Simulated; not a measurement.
# Energy along a hop: V_Br in Na₃BrO

A Br vacancy in Na₃BrO (Pm3̄m), in a supercell of 80 atoms with charge +1. A path for a Br atom between two relaxed sites was found by the nudged elastic band method with three images, the highest of which climbs to the saddle (PBEsol). Points are images; the line only guides the eye.

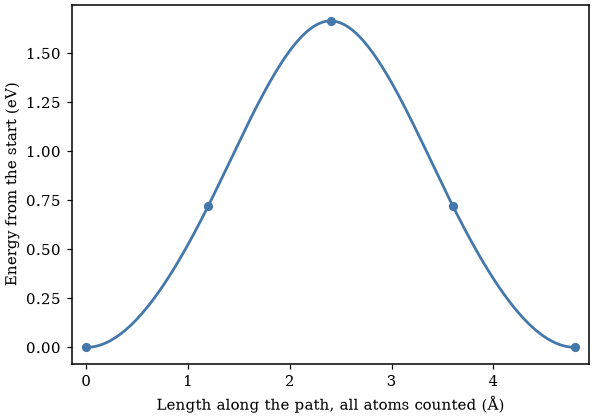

The barrier is 1.66 eV, the same both ways to within 0.01 eV. At the highest image the moving Br atom is 2.61 Å from its nearest neighbour, a Na atom, against 3.19 Å at the start. With an assumed attempt frequency of 10¹³ per second, that means practically no hops at 400 K. Charged cells stand in a uniform background. Whether Na₃BrO takes this structure at room conditions isn't tested here.

Unless a measurement is named, the values are calculated.

Cost of the run (nudged elastic band, PBEsol, Na48Br15O16, 79 atoms, charge +1, k-mesh 1×1×1, cutoff 420 eV): 12 min of wall time on 4 threads of Arm Neoverse V1, shared host.
